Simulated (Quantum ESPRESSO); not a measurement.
# XANES of ZrRh at the Rh L₃ edge

ZrRh in the cubic space group Pm3̄m, a = 3.255 Å. Nearest to the absorbing atom are eight Zr at 2.82 Å and six Rh at 3.25 Å. Quantum ESPRESSO's XSpectra gave the spectrum, with PBEsol and dipole transitions into the empty bands. One of the 8 atoms of the repeated cell carries a core hole, and the excited electron sits in the lowest empty state. Each line is drawn as a Lorentzian of 1.06 eV half width that widens to 1.75 eV at 25 eV.

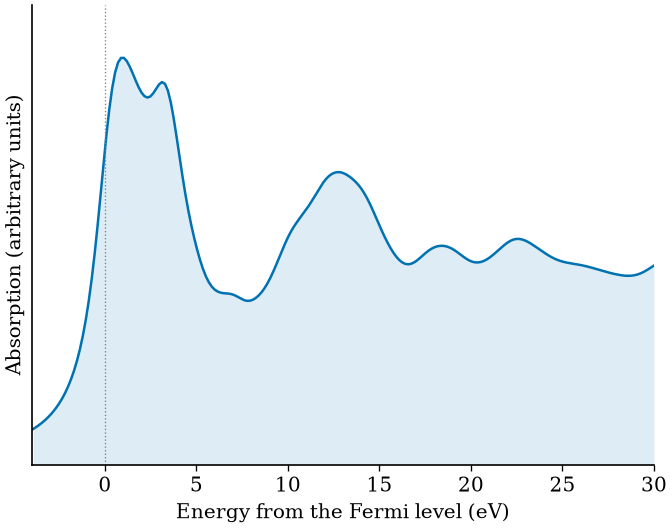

**Which states does this edge probe?** From a 2p level the dipole rule allows empty d and s states of the Rh atom; the d states dominate as a rule.

**At what energy does the absorption peak in the range shown?** 1.0 eV above the Fermi level.

Only the L₃ part is shown: the L₂ edge isn't added. The holes repeat every 5.6 Å, close enough that they may still act on each other.

Unless a measurement is named, the values are calculated.

Measured cost of the runs behind these results (PBEsol, ZrRh, cutoff 55 Ry), all on 4 MPI ranks of AMD EPYC 9R45 (Zen 5), shared host:

| program | run | atoms | k-mesh | core hole | wall time |
| --- | --- | --- | --- | --- | --- |
| Quantum ESPRESSO's pw.x | SCF | 2 | 8×8×8 | – | 5 s |
| Quantum ESPRESSO's pw.x | SCF | 8 | 6×6×6 | XCH | 33 s |
| Quantum ESPRESSO's xspectra.x | absorption spectrum | 8 | 5×5×5 | XCH | 3.3 min |

Each time is that of one step. Some steps read the files of earlier runs, which need not all be listed here.

[This study's Quantum ESPRESSO runs used version 7.5.]
